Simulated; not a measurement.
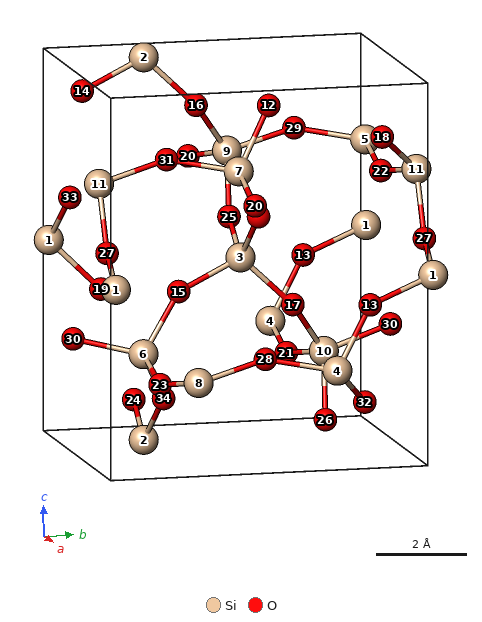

Fig. 1: The structure as given in the input (ball-and-stick view of the cell of the calculation, seen slightly off an axis; atoms are numbered from 1 in the order of the input). An atom can appear more than once, as a periodic image. Near neighbours in the periodic cell (some may lie outside the picture): Si has 4 O at 1.62 to 1.65 Å; O has 1 Si at 1.63 Å; O has 2 Si at 1.62 to 1.65 Å.

Geometry relaxation, with input and output: Si₁₁O₂₄ (charge −1) (part 1 of 3)

The run: geometry relaxation of Si₁₁O₂₄ (defect cell, 35 atoms in the cell, total charge −1). Method and program: DFT PBE, scalar-relativistic, plane waves, PAW, spin-polarised.

The structure derives from a Materials Project entry. It belongs to a series of runs on one base structure; here: Si vacancy (site a), charge -1, atoms relaxed at the host's cell, started again with a moment of 1 μB. Figures and captions count atoms from 1; the log counts them from 0 in places.

Input
```yaml
crystal:
  lattice:
    - [2.5100214627, 4.3474847016, -5.5094746217]
    - [2.5100214627, 4.3474847016, 5.5094746217]
    - [7.5300643882, -4.3474847015, 0.0]
  atoms:
    - { symbol: Si, position: [0.0138972485, 0.0138972485, 0.5] }
    - { symbol: Si, position: [0.2608827041, 0.2608827041, 0.0] }
    - { symbol: Si, position: [0.5125590319, 0.5125590319, 0.5] }
    - { symbol: Si, position: [0.0251411628, 0.7096491893, 0.2630107285] }
    - { symbol: Si, position: [0.2876673968, 0.952850129, 0.7620865844] }
    - { symbol: Si, position: [0.5358434754, 0.2019795151, 0.2620626626] }
    - { symbol: Si, position: [0.7887359725, 0.448662663, 0.7635802261] }
    - { symbol: Si, position: [0.952850129, 0.2876673968, 0.2379134156] }
    - { symbol: Si, position: [0.2019795151, 0.5358434754, 0.7379373374] }
    - { symbol: Si, position: [0.448662663, 0.7887359725, 0.2364197739] }
    - { symbol: Si, position: [0.7096491893, 0.0251411628, 0.7369892715] }
    - { symbol: O, position: [0.7730427418, 0.5464930855, 0.9298931789], spin: 0.25 }
    - { symbol: O, position: [0.0287391633, 0.8123278364, 0.4315197406] }
    - { symbol: O, position: [0.2710147502, 0.0647611938, 0.920804558] }
    - { symbol: O, position: [0.5178020994, 0.3167191651, 0.4190018846] }
    - { symbol: O, position: [0.2898245536, 0.4195950725, 0.8723281693] }
    - { symbol: O, position: [0.5355690584, 0.672757283, 0.3734450121] }
    - { symbol: O, position: [0.8237560509, 0.8934710439, 0.8406032247], spin: 0.25 }
    - { symbol: O, position: [0.0472756614, 0.1710450981, 0.3697725895] }
    - { symbol: O, position: [0.9969296889, 0.4563860528, 0.7001916095] }
    - { symbol: O, position: [0.2366825495, 0.7156085574, 0.2071097972] }
    - { symbol: O, position: [0.4970237839, 0.9581704207, 0.7076761352] }
    - { symbol: O, position: [0.7452099042, 0.2101892682, 0.2094274906] }
    - { symbol: O, position: [0.0647611938, 0.2710147502, 0.079195442] }
    - { symbol: O, position: [0.3167191651, 0.5178020994, 0.5809981154] }
    - { symbol: O, position: [0.5464930855, 0.7730427418, 0.0701068211], spin: 0.25 }
    - { symbol: O, position: [0.8123278364, 0.0287391633, 0.5684802594] }
    - { symbol: O, position: [0.9581704207, 0.4970237839, 0.2923238648] }
    - { symbol: O, position: [0.2101892682, 0.7452099042, 0.7905725094] }
    - { symbol: O, position: [0.4563860528, 0.9969296889, 0.2998083905] }
    - { symbol: O, position: [0.7156085574, 0.2366825495, 0.7928902028] }
    - { symbol: O, position: [0.8934710439, 0.8237560509, 0.1593967753], spin: 0.25 }
    - { symbol: O, position: [0.1710450981, 0.0472756614, 0.6302274105] }
    - { symbol: O, position: [0.4195950725, 0.2898245536, 0.1276718307] }
    - { symbol: O, position: [0.672757283, 0.5355690584, 0.6265549879] }
  host:
    lattice:
      - [5.0200429255, 0.0, 0.0]
      - [-2.5100214628, 4.3474847015, 0.0]
      - [0.0, 0.0, 5.5094746217]
    atoms:
      - { symbol: Si, position: [0.5234748573, 0.5234748573, 0.0] }
      - { symbol: Si, position: [0.0, 0.4765251427, 0.6666666667] }
      - { symbol: Si, position: [0.4765251427, 0.0, 0.3333333333] }
      - { symbol: O, position: [0.2557642082, 0.4144596219, 0.7945742551] }
      - { symbol: O, position: [0.5855403781, 0.8413045863, 0.1279075884] }
      - { symbol: O, position: [0.1586954137, 0.7442357918, 0.4612409217] }
      - { symbol: O, position: [0.4144596219, 0.2557642082, 0.2054257449] }
      - { symbol: O, position: [0.7442357918, 0.1586954137, 0.5387590783] }
      - { symbol: O, position: [0.8413045863, 0.5855403781, 0.8720924116] }
total_charge: -1
basis:
  ecutwfc: 420
  xc_grid: 2
kpoints:
  mp_grid: { grid: [2, 2, 2], shift: [0.5, 0.5, 0.5] }
hamiltonian:
  xc: pbe
scf:
  occupations: { method: gaussian, width: 0.01 }
output:
  forces: true
  stress: false
  eigenvalues: true
  populations: true
  charged_corrections:
    defect_position: [0.76173743, 0.76173743, 0.0]
    epsilon: [[4.5605, 0.0, 0.0], [0.0, 4.5605, 0.0], [0.0, 0.0, 4.7897]]
  write_density: true
  write_potential: true
  elf: true
  volumetric_format: npy
magnetization:
  spin_polarized: true
relax:
  adjacent_minimum: "off"
  f_tol: 0.025
  max_steps: 45
```

Hardware: 4 threads of Intel Xeon @ 2.50GHz (Skylake/Cascade Lake), 189 GiB of memory available, shared host.

Command:
```bash
dft run input.yaml --threads 4 --pin off --max-ram 10240MiB --backend cpu --events-out ev --progress --plain --runs-dir out
```

Log
```
Engine: dft, x86_64-unknown-linux-gnu
Pseudopotentials: kind: paw
Pseudopotential: Si, paw, valence charge 4, recommended cutoff 420 eV (normal), Si.paw
Pseudopotential: O, paw, valence charge 6, recommended cutoff 420 eV (normal), O.paw
Functional definition: PBE
  parameter kappa = 0.804
  parameter beta = 0.06672455060314922
  exchange = pbe_x(kappa = kappa, mu = beta*pi^2/3)
  correlation = pbe_c(beta = beta)
Crystal: 35 atoms, lattice volume = 480.967 Å³
Basis set: ecut = 420 eV, 9411 PW (Γ), exchange–correlation on 100×100×120 points (8 copies of the dense FFT grid, shifted against one another)
Bands: 130, of which v1, the nominal top of the filled ones, is band 95 counted from 1 (94 counted from 0)
Symmetry: 2 space group operations
Space group: C2 (ITA 5), of the structure as read, at distance tolerance 7.8e-5 Å
Magnetic group: BNS 5.13 (UNI 20), of the structure as read, at distance tolerance 7.8e-5 Å
k-points: 3 of 8 (time reversal used)
Non-local potential: Si, projectors of the file, l = 0: 2, l = 1: 2, l = 2: 2
Non-local potential: O, projectors of the file, l = 0: 2, l = 1: 2, l = 2: 1
PAW form: soft (Blöchl's): semilocal exchange-correlation on the pseudo side does not see the compensation charge
PAW one-centre angular grid: Si, 110 points (default); XC on 64 Gauss nodes
PAW one-centre angular grid: O, 110 points (default); XC on 64 Gauss nodes
Initial density: superposition of atomic densities (chi_scale 0.1, normalization cell, long waves kept (reshape's long-wave potential 0.26 eV rms))
Starting moments: Σ|m| = 1 μB on 4 of 35 sites
Initial wavefunctions: pseudopotential atomic-orbital guess
Functional: x = pbe(κ = 0.804, μ = 0.2195149727645171), c = pbe(β = 0.06672455060314922)
SCF iter   1: F=—  HF=-20648.812465 eV  |F-HF|=—  |Δ(HF+E_count)|=         —  Δρ=5.83e-2 (↑5.83e-2 ↓5.78e-2)  dr2=5.42e1  dr2_m=1.24e0  M=3.000 μB ∫|m|=3.005 μB  β_m=1.00  ethr=3.10e-3  ⟨swp⟩=7.0  Hψ=3294  notcnv=0  defer=105
preconditioner: auto → Resta (q_TF=auto, 2.335 Å⁻¹)  ε∞=2.9  [insulator: Δε(μ)=0.197 eV  Ē_g=17.039 eV  σ=0.010 eV  W_gap=1.00  n_scr=108 (ndim 8)  ℏωp=23.3 eV  f_vac=0.028  D(μ)=0.00/eV (n_scr^D=0)  ε∞_Penn≈2.9]
spin=Collinear: Resta preconditioning applied to the charge; magnetization (m = ρ↑ − ρ↓) channel mixes plain (no charge-response kernel on spin).
SCF iter   2: F=—  HF=-20636.690837 eV  |F-HF|=—  |Δ(HF+E_count)|=    1.21e1  Δρ=3.26e-2 (↑2.65e-2 ↓3.26e-2)  dr2=1.39e1  dr2_m=4.50e-1  M=3.000 μB ∫|m|=3.080 μB  β_m=0.30  ethr=3.10e-3  ⟨swp⟩=2.5  Hψ=1495  notcnv=0  defer=188
SCF iter   3: F=—  HF=-20636.056236 eV  |F-HF|=—  |Δ(HF+E_count)|=   6.35e-1  Δρ=4.20e-2 (↑1.68e-2 ↓4.20e-2)  dr2=1.79e1  dr2_m=1.11e0  M=3.000 μB ∫|m|=3.168 μB  β_m=0.30  ethr=3.10e-3  ⟨swp⟩=3.0  Hψ=1271  notcnv=0  defer=188
SCF iter   4: F=—  HF=-20634.469908 eV  |F-HF|=—  |Δ(HF+E_count)|=    1.59e0  Δρ=1.50e-2 (↑1.31e-2 ↓1.50e-2)  dr2=2.51e0  dr2_m=2.65e-2  M=3.000 μB ∫|m|=3.074 μB  β_m=0.30  ethr=3.10e-3  ⟨swp⟩=2.0  Hψ=1004  notcnv=0  defer=188
SCF iter   5: F=—  HF=-20636.037434 eV  |F-HF|=—  |Δ(HF+E_count)|=    1.57e0  Δρ=4.71e-2 (↑4.84e-3 ↓4.71e-2)  dr2=1.76e1  dr2_m=2.17e0  M=3.000 μB ∫|m|=3.240 μB  β_m=0.30  ethr=1.33e-3  ⟨swp⟩=3.0  Hψ=1216  notcnv=0  defer=188
SCF iter   6: F=—  HF=-20634.996175 eV  |F-HF|=—  |Δ(HF+E_count)|=    1.04e0  Δρ=2.73e-2 (↑3.94e-3 ↓2.73e-2)  dr2=7.41e0  dr2_m=6.35e-1  M=3.000 μB ∫|m|=3.142 μB  β_m=0.30  ethr=1.33e-3  ⟨swp⟩=2.0  Hψ=949  notcnv=0  defer=188
SCF iter   7: F=—  HF=-20634.596263 eV  |F-HF|=—  |Δ(HF+E_count)|=   4.00e-1  Δρ=9.37e-3 (↑4.43e-3 ↓9.37e-3)  dr2=1.38e0  dr2_m=5.70e-2  M=3.000 μB ∫|m|=3.097 μB  β_m=0.30  ethr=1.33e-3  ⟨swp⟩=1.8  Hψ=752  notcnv=0  defer=188
SCF iter   8: F=—  HF=-20634.578035 eV  |F-HF|=—  |Δ(HF+E_count)|=   1.82e-2  Δρ=6.17e-3 (↑5.00e-3 ↓6.17e-3)  dr2=8.37e-1  dr2_m=2.84e-2  M=3.000 μB ∫|m|=3.098 μB  β_m=1.00  ethr=7.31e-4  ⟨swp⟩=1.0  Hψ=751  notcnv=0  defer=188
SCF iter   9: F=—  HF=-20634.577903 eV  |F-HF|=—  |Δ(HF+E_count)|=   1.32e-4  Δρ=1.13e-2 (↑4.48e-3 ↓1.13e-2)  dr2=4.25e-1  dr2_m=2.70e-1  M=3.000 μB ∫|m|=3.118 μB  β_m=0.30  ethr=4.43e-4  ⟨swp⟩=2.0  Hψ=617  notcnv=0  defer=188
SCF iter  10: F=—  HF=-20634.612400 eV  |F-HF|=—  |Δ(HF+E_count)|=   3.45e-2  Δρ=6.96e-3 (↑2.75e-3 ↓6.96e-3)  dr2=1.37e-1  dr2_m=1.02e-1  M=3.000 μB ∫|m|=3.115 μB  β_m=0.30  ethr=2.25e-4  ⟨swp⟩=1.5  Hψ=747  notcnv=0  defer=188
SCF iter  11: F=—  HF=-20634.634683 eV  |F-HF|=—  |Δ(HF+E_count)|=   2.23e-2  Δρ=3.04e-3 (↑2.26e-3 ↓3.04e-3)  dr2=1.30e-1  dr2_m=1.01e-2  M=3.000 μB ∫|m|=3.117 μB  β_m=1.00  ethr=7.23e-5  ⟨swp⟩=2.5  Hψ=648  notcnv=0  defer=188
SCF iter  12: F=—  HF=-20634.642834 eV  |F-HF|=—  |Δ(HF+E_count)|=   8.15e-3  Δρ=5.78e-3 (↑1.61e-3 ↓5.78e-3)  dr2=1.34e-1  dr2_m=5.76e-2  M=3.000 μB ∫|m|=3.120 μB  β_m=0.30  ethr=6.87e-5  ⟨swp⟩=2.0  Hψ=640  notcnv=0  defer=188
SCF iter  13: F=—  HF=-20634.668126 eV  |F-HF|=—  |Δ(HF+E_count)|=   2.53e-2  Δρ=8.10e-3 (↑6.07e-4 ↓8.10e-3)  dr2=4.62e-1  dr2_m=8.18e-2  M=3.000 μB ∫|m|=3.121 μB  β_m=0.30  ethr=6.87e-5  ⟨swp⟩=1.5  Hψ=800  notcnv=0  defer=188
SCF iter  14: F=—  HF=-20634.665771 eV  |F-HF|=—  |Δ(HF+E_count)|=   2.35e-3  Δρ=5.57e-3 (↑4.83e-4 ↓5.57e-3)  dr2=2.65e-1  dr2_m=2.96e-2  M=3.000 μB ∫|m|=3.120 μB  β_m=0.30  ethr=6.87e-5  ⟨swp⟩=2.0  Hψ=603  notcnv=0  defer=188
SCF iter  15: F=—  HF=-20634.664728 eV  |F-HF|=—  |Δ(HF+E_count)|=   1.04e-3  Δρ=4.54e-3 (↑8.86e-4 ↓4.54e-3)  dr2=2.19e-1  dr2_m=1.53e-2  M=3.000 μB ∫|m|=3.120 μB  β_m=0.30  ethr=6.87e-5  ⟨swp⟩=1.0  Hψ=645  notcnv=0  defer=188
Mixer restart at iter 15: flushing history
spin-set hold released at iteration 15 (site moments' squared step at or under half its running peak, from the soft ceiling on): the magnetisation degrees of freedom join the quasi-Newton model from the next iteration; the mixer history was flushed
SCF iter  16: F=—  HF=-20634.690736 eV  |F-HF|=—  |Δ(HF+E_count)|=   2.60e-2  Δρ=8.79e-3 (↑1.06e-3 ↓8.79e-3)  dr2=6.05e-1  dr2_m=7.61e-2  M=3.000 μB ∫|m|=3.135 μB  β_m=0.19  ethr=6.87e-5  ⟨swp⟩=2.5  Hψ=1071  notcnv=0  defer=188  recentre
SCF iter  17: F=—  HF=-20634.654718 eV  |F-HF|=—  |Δ(HF+E_count)|=   3.60e-2  Δρ=1.72e-3 (↑4.88e-4 ↓1.72e-3)  dr2=5.23e-3  dr2_m=3.71e-3  M=3.000 μB ∫|m|=3.124 μB  β_m=0.48  ethr=6.87e-5  ⟨swp⟩=2.0  Hψ=869  notcnv=0  defer=188
SCF iter  18: F=—  HF=-20634.655224 eV  |F-HF|=—  |Δ(HF+E_count)|=   5.06e-4  Δρ=1.63e-3 (↑3.31e-4 ↓1.63e-3)  dr2=6.61e-3  dr2_m=3.55e-3  M=3.000 μB ∫|m|=3.125 μB  β_m=0.48  ethr=2.77e-6  ⟨swp⟩=1.5  Hψ=708  notcnv=0  defer=188
SCF iter  19: F=—  HF=-20634.656562 eV  |F-HF|=—  |Δ(HF+E_count)|=   1.34e-3  Δρ=1.36e-3 (↑1.07e-4 ↓1.36e-3)  dr2=1.00e-2  dr2_m=2.28e-3  M=3.000 μB ∫|m|=3.126 μB  β_m=0.74  ethr=2.77e-6  ⟨swp⟩=2.0  Hψ=840  notcnv=0  defer=188
SCF iter  20: F=—  HF=-20634.656376 eV  |F-HF|=—  |Δ(HF+E_count)|=   1.85e-4  Δρ=1.06e-3 (↑7.71e-5 ↓1.06e-3)  dr2=4.88e-3  dr2_m=1.18e-3  M=3.000 μB ∫|m|=3.126 μB  β_m=0.70  ethr=2.77e-6  ⟨swp⟩=1.5  Hψ=595  notcnv=0  defer=188
SCF iter  21: F=—  HF=-20634.656320 eV  |F-HF|=—  |Δ(HF+E_count)|=   5.62e-5  Δρ=9.48e-4 (↑5.66e-5 ↓9.48e-4)  dr2=3.16e-3  dr2_m=9.70e-4  M=3.000 μB ∫|m|=3.126 μB  β_m=0.48  ethr=2.58e-6  ⟨swp⟩=1.0  Hψ=592  notcnv=0  defer=188
SCF iter  22: F=—  HF=-20634.656328 eV  |F-HF|=—  |Δ(HF+E_count)|=   7.70e-6  Δρ=9.18e-4 (↑5.96e-5 ↓9.18e-4)  dr2=2.92e-3  dr2_m=9.12e-4  M=3.000 μB ∫|m|=3.126 μB  β_m=0.06  ethr=1.67e-6  ⟨swp⟩=1.0  Hψ=592  notcnv=0  defer=188
SCF iter  23: F=—  HF=-20634.656357 eV  |F-HF|=—  |Δ(HF+E_count)|=   2.92e-5  Δρ=8.68e-4 (↑1.05e-4 ↓8.68e-4)  dr2=2.88e-3  dr2_m=8.19e-4  M=3.000 μB ∫|m|=3.126 μB  β_m=0.02  ethr=1.55e-6  ⟨swp⟩=1.0  Hψ=592  notcnv=0  defer=188
SCF iter  24: F=—  HF=-20634.656303 eV  |F-HF|=—  |Δ(HF+E_count)|=   5.44e-5  Δρ=6.85e-4 (↑1.40e-4 ↓6.85e-4)  dr2=9.63e-4  dr2_m=6.04e-4  M=3.000 μB ∫|m|=3.126 μB  β_m=0.12  ethr=1.52e-6  ⟨swp⟩=1.5  Hψ=598  notcnv=0  defer=188
SCF iter  25: F=—  HF=-20634.656530 eV  |F-HF|=—  |Δ(HF+E_count)|=   2.28e-4  Δρ=3.49e-4 (↑2.37e-4 ↓3.49e-4)  dr2=2.73e-4  dr2_m=2.46e-4  M=3.000 μB ∫|m|=3.126 μB  β_m=0.56  ethr=5.09e-7  ⟨swp⟩=2.0  Hψ=844  notcnv=0  defer=188
SCF iter  26: F=—  HF=-20634.656762 eV  |F-HF|=—  |Δ(HF+E_count)|=   2.31e-4  Δρ=1.82e-4 (↑5.71e-5 ↓1.82e-4)  dr2=2.08e-4  dr2_m=4.94e-5  M=3.000 μB ∫|m|=3.126 μB  β_m=0.72  ethr=1.44e-7  ⟨swp⟩=2.0  Hψ=1053  notcnv=0  defer=188
SCF iter  27: F=—  HF=-20634.656768 eV  |F-HF|=—  |Δ(HF+E_count)|=   6.33e-6  Δρ=5.50e-5 (↑2.02e-5 ↓5.50e-5)  dr2=1.57e-5  dr2_m=4.81e-6  M=3.000 μB ∫|m|=3.126 μB  β_m=0.86  ethr=1.10e-7  ⟨swp⟩=2.0  Hψ=823  notcnv=0  defer=188
SCF iter  28: F=-20634.656767 eV  HF=-20634.656772 eV  |F-HF|=5.11e-6  |Δ(HF+E_count)|=   3.74e-6  Δρ=2.70e-5 (↑1.70e-5 ↓2.70e-5)  dr2=6.31e-6  dr2_m=4.93e-7  M=3.000 μB ∫|m|=3.126 μB  ethr=8.27e-9  ⟨swp⟩=20.8  Hψ=7944  notcnv=0
SCF 1 converged in 28 iterations: F = -20634.656767 eV  dr2 = 6.31e-6
  greatest PAW one-centre occupation: 0.882 electrons in one spin orbital (limit 2), on the O atom at site 25 (counted from 0), in its partial waves of l = 0
relax step   1: F+E_penalty+E_count = -20634.65676675 eV  Δ(F+E_penalty+E_count) = +0.000e0 eV  max|allowed force component| = 1.398e-2 eV/Å  Δτ_max = 0.0000 Å  (28 SCF iters, dr2 threshold 1.56e-5 eV, accepted)
Initial density: handed on by an earlier stage of this run
Starting moments: Σ|m| = 1 μB on 4 of 35 sites; this step starts from the density that it was given
Initial wavefunctions: those handed on with the density
iter 1 solved again at ethr=3.34e-9 eV; its pass at ethr=3.10e-3 eV (dr2=6.30e-6 eV) is discarded
```

The PBE relaxation behind this (35 atoms in its input) took 81 s (wall time) on 4 threads of Intel Xeon at 2.5 GHz (Skylake/Cascade Lake). The machine was shared, so the time is rough. The program was a development build.
